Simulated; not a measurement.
**Mg (Fm-3m): scan of the energy under strain**

What does a strain cost in Mg (Fm-3m)? Aim: a scan of the energy under strain, for Mg (Fm-3m), run from a script.

This is Mg in the fcc structure; at room conditions it is hcp.

Computed with an electronic-structure code through its Python package. Level of theory: DFT r2SCAN, plane waves, PAW.

### 1 The structure

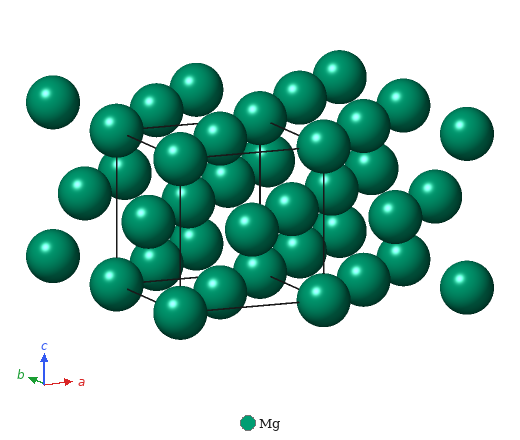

The structure that the script starts from, seen slightly off an axis (magnesium teal). 2×2×1 cells are drawn. The cell is the conventional one. Atoms on cell faces are repeated.

The script holds or builds the structure itself.

### 2 The code

strain_mg.py reads:

```python
'''A biaxial strain scan of Mg.'''

import dft
import matplotlib.pyplot as plt
import numpy as np

VECTORS = np.array([
    [0.0, 2.24426, 2.24426],
    [2.24426, 0.0, 2.24426],
    [2.24426, 2.24426, 0.0],
])
SITES = [
    ('Mg', [0.0, 0.0, 0.0]),
]


def build(cell):
    crystal = dft.Crystal(lattice=dft.Lattice.of(cell))
    for symbol, position in SITES:
        crystal = crystal.atom(symbol, position)
    return crystal

# clamped ions: the fractional positions stay as typed
values = np.linspace(-0.02, 0.02, 5)
energies = []
for d in values:
    strain = np.diag([d, d, 0])
    cell = VECTORS @ (np.eye(3) + strain)
    base = (
        build(cell).calculation()
        .basis(39 * dft.Ry)
        .occupations('cold')
        .functional('r2SCAN')
        .kpoints(13, 13, 13)
    )
    report = base.run(threads=1).report
    energies.append(report['free_energy_ev'] / len(SITES))
    print(f'd = {d:+.4f}  F = {energies[-1]:.5f} eV/atom')
energies = np.array(energies)

for value, e in zip(values, energies):
    print(f'strain {value:7.3f}   E - Emin = {1000 * (e - energies.min()):9.3f} meV/atom')
plt.figure(figsize=(4.5, 3))
plt.plot(values, 1000 * (energies - energies.min()), 'o-')
plt.xlabel('strain')
plt.ylabel('meV/atom')
plt.tight_layout()
plt.savefig('strain.png', dpi=100)
curvature = 2 * np.polyfit(values, energies, 3)[1]
volume = abs(np.linalg.det(VECTORS)) / len(SITES)
print(f'd2E/dd2 over the volume: {curvature / volume * 160.21766:.1f} GPa')
```

### 3 What the engine is handed

The engine receives this input (first run):

```yaml
crystal:
  lattice:
    - [0.0, 2.1993748, 2.24426]
    - [2.1993748, 0.0, 2.24426]
    - [2.1993748, 2.1993748, 0.0]
  atoms:
    - { symbol: Mg, position: [0.0, 0.0, 0.0] }
basis:
  ecutwfc: 530.622031796766
kpoints:
  mp_grid:
    grid: [13, 13, 13]
hamiltonian:
  xc: r2scan
scf:
  occupations:
    method: cold
```

### 4 Running it

On the command line:

```console
python strain_mg.py
```

The log of the run:

```text
d = -0.0200  F = -1926.38207 eV/atom
d = -0.0100  F = -1926.38650 eV/atom
d = +0.0000  F = -1926.38831 eV/atom
d = +0.0100  F = -1926.38805 eV/atom
d = +0.0200  F = -1926.38581 eV/atom
strain  -0.020   E - Emin =     6.234 meV/atom
strain  -0.010   E - Emin =     1.807 meV/atom
strain   0.000   E - Emin =     0.000 meV/atom
strain   0.010   E - Emin =     0.259 meV/atom
strain   0.020   E - Emin =     2.498 meV/atom
d2E/dd2 over the volume: 155.9 GPa
```

It took 14 s on 1 thread of Arm Neoverse V2, shared host; peak memory 0.45 GiB.

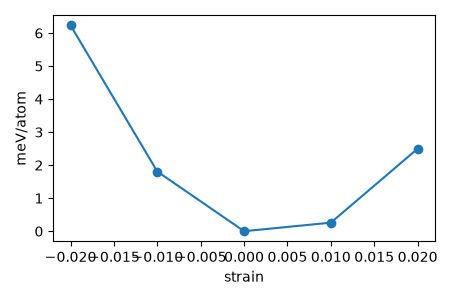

The script's own figure, strain.png.

### 5 Inputs of later runs

The engine's inputs for some of the other runs:

Run 2, against run 1:

```diff
@@ -3,3 +3,3 @@
-    - [0.0, 2.1993748, 2.24426]
-    - [2.1993748, 0.0, 2.24426]
-    - [2.1993748, 2.1993748, 0.0]
+    - [0.0, 2.2218174, 2.24426]
+    - [2.2218174, 0.0, 2.24426]
+    - [2.2218174, 2.2218174, 0.0]
```

Run 3, against run 1:

```diff
@@ -3,3 +3,3 @@
-    - [0.0, 2.1993748, 2.24426]
-    - [2.1993748, 0.0, 2.24426]
-    - [2.1993748, 2.1993748, 0.0]
+    - [0.0, 2.24426, 2.24426]
+    - [2.24426, 0.0, 2.24426]
+    - [2.24426, 2.24426, 0.0]
```

Run 4, against run 1:

```diff
@@ -3,3 +3,3 @@
-    - [0.0, 2.1993748, 2.24426]
-    - [2.1993748, 0.0, 2.24426]
-    - [2.1993748, 2.1993748, 0.0]
+    - [0.0, 2.2667026000000003, 2.24426]
+    - [2.2667026000000003, 0.0, 2.24426]
+    - [2.2667026000000003, 2.2667026000000003, 0.0]
```

### 6 Run by run

From the records of these 5 runs:

```csv
run,strain,energy from run 3 (meV/atom),SCF cycles,CPU time (s)
1,-0.020,6.23,5,2.8
2,-0.010,1.81,5,2.6
3,0.000,0.00,5,1.2
4,0.010,0.26,5,2.8
5,0.020,2.50,5,3
```

Energies are free energies F = E - TS of the smeared occupations. 

### 7 What came out

| quantity | value |
| --- | --- |
| curvature under the strain | 155.9 GPa |
| runs compared | 5 |
| range of energy | 6.23 meV/atom |
| lowest point, strain | 0.000 |

**Reading.** Over the range the energy per atom spans 6.23 meV, and its second derivative over the volume is 155.9 GPa. Notes:
- The curvature belongs to this strain pattern and to the cell's stress; it equals a single elastic constant only for simple patterns.
- In a metal a curvature from energy changes of a few meV or less hangs on mesh and smearing, in size and even in sign.
- This isn't the structure that Mg takes at ambient conditions.
- The ions keep their fractional positions (clamped ions).
